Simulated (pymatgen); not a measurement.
# Li₅PS₄Cl₂ seen with X-rays and with neutrons

Li₅PS₄Cl₂ (space group Amm2, No. 38); a = 7.212 Å, b = 10.494 Å and c = 6.024 Å (computed by DFT). The two patterns below are simulations from the same structure, for Cu Kα radiation (1.5418 Å) and neutrons of 1.1545 Å (without magnetic scattering). The axis d doesn’t depend on the wavelength, so lines of the same planes stand at the same place.

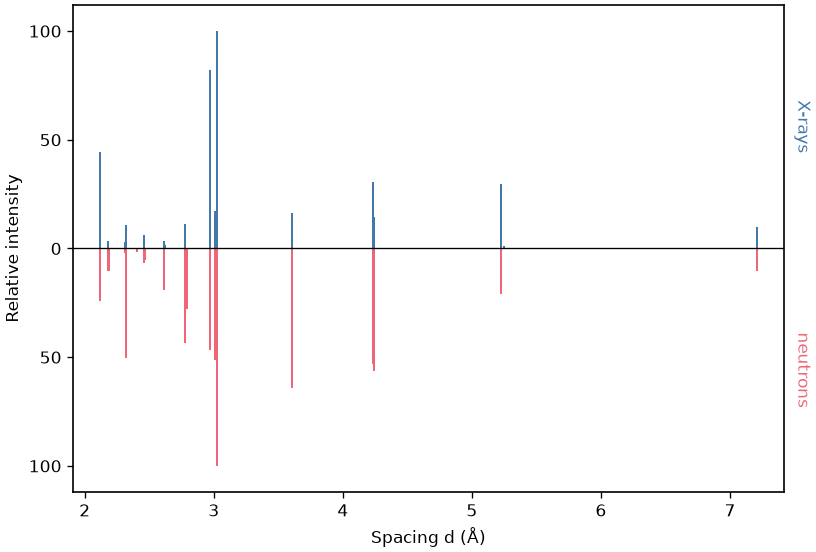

(031), at d = 3.025 Å, is the strongest line with both in the range shown. (200) goes from 17 % with X-rays to 64 % with neutrons. (211) goes from 82 % with X-rays to 43 % with neutrons. X-rays scatter from electrons, so Cl with 17 of them outweighs Li with 3, and the atoms' scattering falls off towards small d. Neutrons scatter from nuclei, without such a fall-off, and with scattering lengths that have nothing to do with the number of electrons: 9.6 fm for Cl, 2.8 fm for S, 5.1 fm for P and −1.9 fm for Li. The negative sign of Li means a phase opposite to that of the other nuclei. The X-ray pattern was computed with B factors of 0.4 to 0.5 Å², the neutron pattern with the atoms at rest. Both patterns are scaled to their strongest line in the range shown; lines under about 1 % are missing. Whether Li₅PS₄Cl₂ takes this structure at room conditions isn't tested here.

What the underlying runs cost (pymatgen, Li5PS4Cl2), all on 1 thread of Arm Neoverse V1, shared host:

| run | wall time |
| --- | --- |
| X-ray powder pattern | 1.9 s |
| neutron powder pattern | 2 s |
